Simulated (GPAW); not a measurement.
# The Ti L₃ absorption edge of TiSe

TiSe (space group P6₃/mmc, No. 194), a = 3.559 Å and c = 6.220 Å. The nearest neighbours of the Ti atom in question are six Se at 2.58 Å. The Ti L₃ edge was computed with LDA in GPAW, from dipole transitions into the empty bands. One of the 12 atoms of the repeated cell carries a core hole, and the excited electron sits in the lowest empty state. The lines are broadened by a Gaussian of 0.9 eV full width that widens to 3.5 eV at 25 eV.

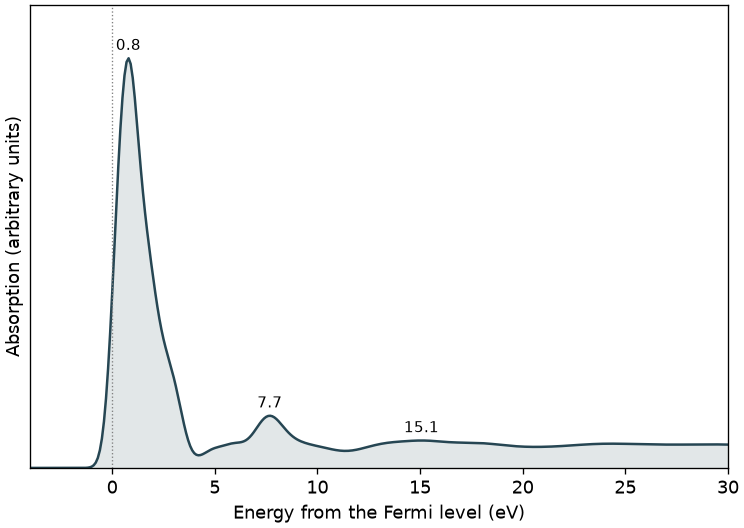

## Exercises

1. Which states does this edge probe?
2. At what energy does the absorption peak in the range shown?
3. Where does the second highest maximum lie, and how high is it beside the highest?

## Answers

1. An L₃ edge shows transitions from the 2p level into empty d and, weakly, s states on the absorbing atom.
2. 0.8 eV above the Fermi level.
3. At 7.7 eV, with 13 % of the height.

The L₂ edge, which follows at higher energy, isn't included. The coupling between the 2p hole and the 3d electrons, which reshapes the L edges of such metals, is left out. The cell is small for a core hole: its images are 6.2 Å away.

Measured cost of the runs behind these results (GPAW, LDA, TiSe, cutoff 430 eV), all on 4 MPI ranks of Intel Xeon Platinum 8488C (Sapphire Rapids), shared host:

| run | atoms | k-mesh | spectrum's k-mesh | empty bands | core hole | wall time |
| --- | --- | --- | --- | --- | --- | --- |
| SCF | 4 | 8×8×4 | – | – | – | 11 s |
| core-level spectrum | 12 | 4×4×4 | 5×5×5 | 155 | XCH | 2.7 min |
